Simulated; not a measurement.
# Simulated emission lines of LuBrO monolayer

LuBrO monolayer, a = 3.765 Å in the plane. An r²SCAN calculation by the program (a plane-wave cutoff of 500 eV and 8 × 8 × 1 k-points). Each emission line was made from the density of states around the emitting atom, broadened by 0.8 eV (Gaussian, full width) and by the core hole's lifetime, without transition matrix elements; energies count from the valence-band top, not from the core level.

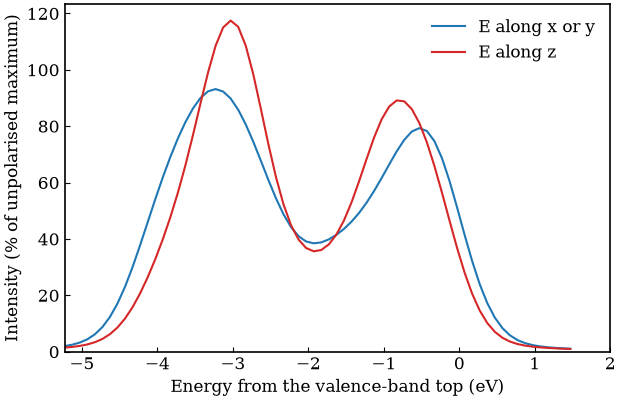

Peaks of over 60 % of a curve's maximum lie at −3.2 and −0.5 eV with E along x or y; −3.0 and −0.8 eV with E along z. The O K line shows p states of O, and light polarised along an axis picks the p orbitals that point along it. The difference between the curves is the anisotropy of these orbitals in the crystal.

Cost of the run (SCF, states at listed k-points, fields at the nuclei and DOS, r2SCAN, LuBrO, 6 atoms, k-mesh 8×8×1, cutoff 500 eV): 18 s of wall time on 4 threads of Intel Xeon Platinum 8375C at 2.90GHz (Ice Lake), shared host.
